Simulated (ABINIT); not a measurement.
# Ca2Pb (Fm-3m): a self-consistent loop beyond G0W0, cycle by cycle, part 3 of 3

Aim: iterate the self-energy on Ca2Pb (Fm-3m) and follow the gap from cycle to cycle.

ABINIT 10.8.3; LDA and many-body steps on it, plane waves. Known limits of the many-body steps: not at the basis limit; model gap, bands may invert with spin-orbit coupling; mesh may overstate the screening; no spin-orbit coupling; coarse k mesh.

So far. Step 11 (Self-consistent COHSEX, cycle 3): Against the cycle before, the gap moves by +0.026 eV.

## 14. Self-consistent COHSEX, cycle 4

This step: self-consistent COHSEX on LDA, plane waves, norm-conserving pseudopotentials.

Contents of run.abi:

```
acell 3*1.0 Angstrom
rprim 
  0.000000000000 3.801573480000 3.801573480000
  3.801573480000 0.000000000000 3.801573480000
  3.801573480000 3.801573480000 0.000000000000
ntypat 2
znucl 20 82
natom 3
typat 1 1 2
xred 
  0.750000000000 0.750000000000 0.750000000000
  0.250000000000 0.250000000000 0.250000000000
  0.000000000000 0.000000000000 0.000000000000
pp_dirpath "pseudos"
pseudos "Ca.upf, Pb.upf"
ecut 32
ngkpt 2 2 2
nshiftk 1
shiftk 0 0 0
kptopt 1
chksymbreak 0
istwfk *1
occopt 1
irdwfk 1
optdriver 4
nband 66
gwcalctyp 27
ecutsigx 32
symsigma 0
nkptgw 3
kptgw 
  0.0000000000 0.0000000000 0.0000000000
  0.5000000000 0.0000000000 0.0000000000
  0.5000000000 0.5000000000 0.0000000000
bdgw 
  18 30
  18 30
  18 30
ecuteps 3.2
irdscr 1
irdqps 1
rhoqpmix 0.3
indata_prefix "in"
outdata_prefix "out"
tmpdata_prefix "tmp"
```

On the command line:

```sh
$ OMP_NUM_THREADS=1 mpirun -n 4 abinit run.abi > log
```

Numbers of over 12 decimals in the logs are rounded to 6 here.

The log of the run:

```text
.Version 10.8.3 of ABINIT. v10.8.2 released Aug 2026.

 Symmetries : space group Fm -3 m (#225); Bravais cF (face-center cubic)
[... echo of the input left out ...]
== DATASET  1 ==================================================================
-   mpi_nproc: 4, omp_nthreads: 1 (-1 if OMP is not activated)

--- !DatasetInfo
iteration_state: {dtset: 1, }
dimensions: {natom: 3, nkpt: 3, mband: 66, nsppol: 1, nspinor: 1, nspden: 1, mpw: 6434, }
cutoff_energies: {ecut:  32.0, pawecutdg:  -1.0, }
[...]
Convergence of QP corrections
 >>>>> For spin  1 <<<<<
.  kptgw no:  1; Maximum DeltaE = (   0.000   0.000) for band index:  1
.  kptgw no:  2; Maximum DeltaE = (   0.000   0.000) for band index:  1
.  kptgw no:  3; Maximum DeltaE = (   0.006  -0.000) for band index:  1

== END DATASET(S) ==============================================================
================================================================================

 -outvars: echo values of variables after computation  --------
           etotal      0.0000000000E+00
            nband          66
             nkpt           3
          spgroup         225
 [... the other variables as echoed above ...]

 Calculation completed.
```

Elapsed: 11 s, on 4 MPI ranks of Intel Xeon Platinum 8488C (Sapphire Rapids), shared host; peak memory 1.2 GiB.

Numbers from this step:

| Item | Value |
| --- | --- |
| quasiparticle gap on the points computed | 1.375 eV |
| gap of the density functional on the mesh | 0.6748 eV |
| k of the valence top | 0.5, 0, 0 |
| k of the conduction bottom | 0.5, 0.5, 0 |
| least direct quasiparticle gap on the computed points | 1.651 eV |

Against the cycle before, the gap moves by +0.010 eV.

## 15. Screening, 2×2×2 mesh, 66 bands, screening to 87.1 eV

This step: RPA screening on LDA, plane waves, norm-conserving pseudopotentials.

Changes to run.abi since step 14:

```diff
@@ -24,20 +24,15 @@
 irdwfk 1
-optdriver 4
+optdriver 3
 nband 66
+ecuteps 3.2
+inclvkb 2
+awtr 1
+symchi 1
 gwcalctyp 27
-ecutsigx 32
-symsigma 0
-nkptgw 3
-kptgw 
-  0.0000000000 0.0000000000 0.0000000000
-  0.5000000000 0.0000000000 0.0000000000
-  0.5000000000 0.5000000000 0.0000000000
-bdgw 
-  18 30
-  18 30
-  18 30
-ecuteps 3.2
-irdscr 1
-irdqps 1
-rhoqpmix 0.3
+nfreqre 1
+nfreqim 0
+mbpt_sciss 0.816 eV
+nqptdm 1
+qptdm 
+  0 0 0
 indata_prefix "in"
```

The log of the run:

```text
.Version 10.8.3 of ABINIT. v10.8.2 released Aug 2026.

 Symmetries : space group Fm -3 m (#225); Bravais cF (face-center cubic)
[... echo of the input left out ...]
== DATASET  1 ==================================================================
-   mpi_nproc: 4, omp_nthreads: 1 (-1 if OMP is not activated)

--- !DatasetInfo
iteration_state: {dtset: 1, }
dimensions: {natom: 3, nkpt: 3, mband: 66, nsppol: 1, nspinor: 1, nspden: 1, mpw: 6434, }
cutoff_energies: {ecut:  32.0, pawecutdg:  -1.0, }
[...]
[... chi0 elements left out ...]
 For q-point:  0.000010 0.000020 0.000030
  dielectric constant =  35.6795
  dielectric constant without local fields =  43.0453

  Average fulfillment of the sum rule on Im[epsilon] for q-point    1 :     40.12  [%]
[... wings left out ...]
== END DATASET(S) ==============================================================
================================================================================

 -outvars: echo values of variables after computation  --------
           etotal      0.0000000000E+00
            nband          66
             nkpt           3
          spgroup         225
 [... the other variables as echoed above ...]

 Calculation completed.
```

The job ended after 5.3 s (4 MPI ranks; peak memory 0.58 GiB).

Numbers from this step:

```yaml
eps_infinity_with_local_fields_on_this_mesh_along_the_program_s_q_direction: 35.68
the_same_without_local_fields: 43.05
plasma_frequency: 22.96 eV
plane_waves_in_the_screening_matrix: 181
```

This screening uses the functional's bands under a rigid shift, the mean opening of the cycle before.

## 16. Screening, 2×2×2 mesh, 66 bands, screening to 87.1 eV

This step: RPA screening on LDA from quasiparticle energies and orbitals, plane waves, norm-conserving pseudopotentials.

Changes to run.abi since step 15:

```diff
@@ -33,6 +33,7 @@
 nfreqim 0
-mbpt_sciss 0.816 eV
-nqptdm 1
+irdqps 1
+nqptdm 2
 qptdm 
-  0 0 0
+  0.5000000000 0.0000000000 0.0000000000
+  0.5000000000 0.5000000000 0.0000000000
 indata_prefix "in"
```

Contents of mrgscr.stdin:

```
2
merged
q0_SCR
out_SCR
1
```

On the command line:

```sh
$ OMP_NUM_THREADS=1 mpirun -n 4 abinit run.abi > log; mrgscr < mrgscr.stdin
```

The log of the run:

```text
.Version 10.8.3 of ABINIT. v10.8.2 released Aug 2026.

 Symmetries : space group Fm -3 m (#225); Bravais cF (face-center cubic)
[... echo of the input left out ...]
== DATASET  1 ==================================================================
-   mpi_nproc: 4, omp_nthreads: 1 (-1 if OMP is not activated)

--- !DatasetInfo
iteration_state: {dtset: 1, }
dimensions: {natom: 3, nkpt: 3, mband: 66, nsppol: 1, nspinor: 1, nspden: 1, mpw: 6434, }
cutoff_energies: {ecut:  32.0, pawecutdg:  -1.0, }
[...]
q-point number  2        q = ( 0.500000, 0.500000, 0.000000) [r.l.u.]
--------------------------------------------------------------------------------
[... chi0 elements left out ...]
  Average fulfillment of the sum rule on Im[epsilon] for q-point    3 :     47.41  [%]

== END DATASET(S) ==============================================================
================================================================================

 -outvars: echo values of variables after computation  --------
           etotal      0.0000000000E+00
            nband          66
             nkpt           3
          spgroup         225
 [... the other variables as echoed above ...]

 Calculation completed.
```

Elapsed: 4 s, on 4 MPI ranks; peak memory 0.63 GiB.

This step gave:

| Quantity | Value |
| --- | --- |
| plasma frequency | 22.96 eV |
| plane waves in the screening matrix | 181 |

This screening reads the quasiparticle levels of the cycle before.

## 17. Self-consistent COHSEX, cycle 5

This step: self-consistent COHSEX on LDA, plane waves, norm-conserving pseudopotentials.

Changes to run.abi since step 16:

```diff
@@ -24,16 +24,20 @@
 irdwfk 1
-optdriver 3
+optdriver 4
 nband 66
-ecuteps 3.2
-inclvkb 2
-awtr 1
-symchi 1
 gwcalctyp 27
-nfreqre 1
-nfreqim 0
-irdqps 1
-nqptdm 2
-qptdm 
+ecutsigx 32
+symsigma 0
+nkptgw 3
+kptgw 
+  0.0000000000 0.0000000000 0.0000000000
   0.5000000000 0.0000000000 0.0000000000
   0.5000000000 0.5000000000 0.0000000000
+bdgw 
+  18 30
+  18 30
+  18 30
+ecuteps 3.2
+irdscr 1
+irdqps 1
+rhoqpmix 0.3
 indata_prefix "in"
```

On the command line:

```sh
$ OMP_NUM_THREADS=1 mpirun -n 4 abinit run.abi > log
```

The log of the run:

```text
.Version 10.8.3 of ABINIT. v10.8.2 released Aug 2026.

 Symmetries : space group Fm -3 m (#225); Bravais cF (face-center cubic)
[... echo of the input left out ...]
== DATASET  1 ==================================================================
-   mpi_nproc: 4, omp_nthreads: 1 (-1 if OMP is not activated)

--- !DatasetInfo
iteration_state: {dtset: 1, }
dimensions: {natom: 3, nkpt: 3, mband: 66, nsppol: 1, nspinor: 1, nspden: 1, mpw: 6434, }
cutoff_energies: {ecut:  32.0, pawecutdg:  -1.0, }
[...]
Convergence of QP corrections
 >>>>> For spin  1 <<<<<
.  kptgw no:  1; Maximum DeltaE = (   0.000   0.000) for band index:  1
.  kptgw no:  2; Maximum DeltaE = (   0.000   0.000) for band index:  1
.  kptgw no:  3; Maximum DeltaE = (   0.002   0.000) for band index:  1

== END DATASET(S) ==============================================================
================================================================================

 -outvars: echo values of variables after computation  --------
           etotal      0.0000000000E+00
            nband          66
             nkpt           3
          spgroup         225
 [... the other variables as echoed above ...]

 Calculation completed.
```

Wall time 10 s (4 MPI ranks); peak memory 1.2 GiB.

Numbers from this step:

- quasiparticle gap on the points computed: 1.379 eV
- gap of the density functional on the mesh: 0.6748 eV
- k of the valence top: 0.5, 0, 0
- k of the conduction bottom: 0.5, 0.5, 0
- least direct quasiparticle gap on the computed points: 1.654 eV

Against the cycle before, the gap moves by +0.004 eV.

## 18. Side by side

Times are wall times on 4 MPI ranks of Intel Xeon Platinum 8488C (Sapphire Rapids), shared host, good to a factor of about two. A run's time includes the screening step that it read.

| run | mesh | bands | screening cutoff (eV) | DFT gap (eV) | gap on the mesh (eV) | direct (eV) | ε∞ used | time |
| --- | --- | --- | --- | --- | --- | --- | --- | --- |
| G0W0 | 2×2×2 | 66 | 87.1 | 0.675 | 0.803 | 1.090 | 56.05 | 12 s |
| self-consistent COHSEX, cycle 1 | 2×2×2 | 66 | 87.1 | 0.675 | 1.232 | 1.490 | 56.05 | 17 s |
| self-consistent COHSEX, cycle 2 | 2×2×2 | 66 | 87.1 | 0.675 | 1.339 | 1.616 | 37.90 | 20 s |
| self-consistent COHSEX, cycle 3 | 2×2×2 | 66 | 87.1 | 0.675 | 1.365 | 1.642 | 36.13 | 20 s |
| self-consistent COHSEX, cycle 4 | 2×2×2 | 66 | 87.1 | 0.675 | 1.375 | 1.651 | 35.80 | 20 s |
| self-consistent COHSEX, cycle 5 | 2×2×2 | 66 | 87.1 | 0.675 | 1.379 | 1.654 | 35.68 | 20 s |

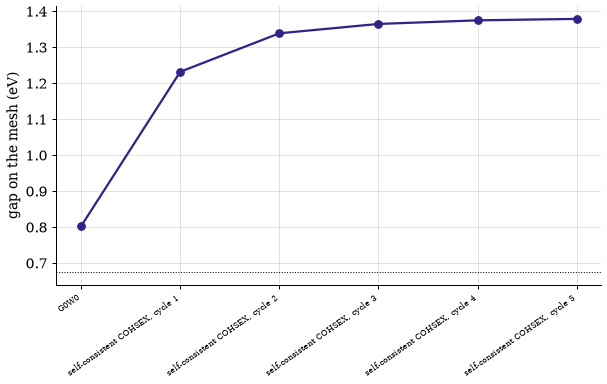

The gap through the cycles; the dotted line is the starting gap.

## 19. Summary of results

| Item | Value |
| --- | --- |
| G0W0 | 0.803 eV |
| self-consistent COHSEX, cycle 1 | 1.232 eV |
| self-consistent COHSEX, cycle 2 | 1.339 eV |
| self-consistent COHSEX, cycle 3 | 1.365 eV |
| self-consistent COHSEX, cycle 4 | 1.375 eV |
| self-consistent COHSEX, cycle 5 | 1.379 eV |
| known limits | not at the basis limit; model gap, bands may invert with spin-orbit coupling; mesh may overstate the screening; no spin-orbit coupling; coarse k mesh |

What this shows: Only the bands that the input lists are updated; the others, empty or deep, keep the functional's energies or take a rigid shift. Self-consistent COHSEX ends at 1.38 eV, +0.58 eV from G0W0, after 5 cycles that took 90 s beside the first screening; the last moved the gap by 0.004 eV. Bands and cutoff are finite, so the gap is not at the basis limit. The miss can reach some tenths of an eV and take either sign; the mesh is an error of its own. The 2×2×2 mesh is coarse for this cell, which bears on the long-range parts of exchange and screening. Where an edge is built on 6p states of lead, bismuth or thallium, scalar-relativistic gaps usually stand too wide, by a few tenths to over one eV. With atoms this heavy and so narrow a gap, spin-orbit coupling can invert the bands. These scalar-relativistic gaps are then model values, not to be set against experiment, and a spin-orbit change taken from DFT can't simply be added. The RPA ε∞ on this mesh reaches over 25; with a narrow direct gap a coarse mesh can overstate it, and the correction is then too small. In the updated screening the q = 0 part is built from Kohn-Sham bands under a rigid shift, the other q from the quasiparticle levels.

[Paths, hosts, dates, memory and timing lines, banners, echoed tables and standing remarks are left out of the program output.]

[Logs are printed without paths, hosts, clocks, repeated set-up lines and the standing remarks that a program may print on its own settings, such as how far it seeks lower states.]

[Runs of the session that timed out or met a known fault of the program may be left out.]

[Hosts, paths, dates, database ids (printed as entryN), source tags and the programs' standing remarks are cut or masked in the printed files.]

[G0W0 gaps are taken among the corrected bands and points alone; a level outside them can change the order at an edge.]

[Where the unnamed code stands beside ABINIT at settings called matched, ABINIT's density can come from a denser mesh and the files from another edition; pairs whose starting gaps differed by over 0.03 eV were left out, so agreement reads better than it is.]
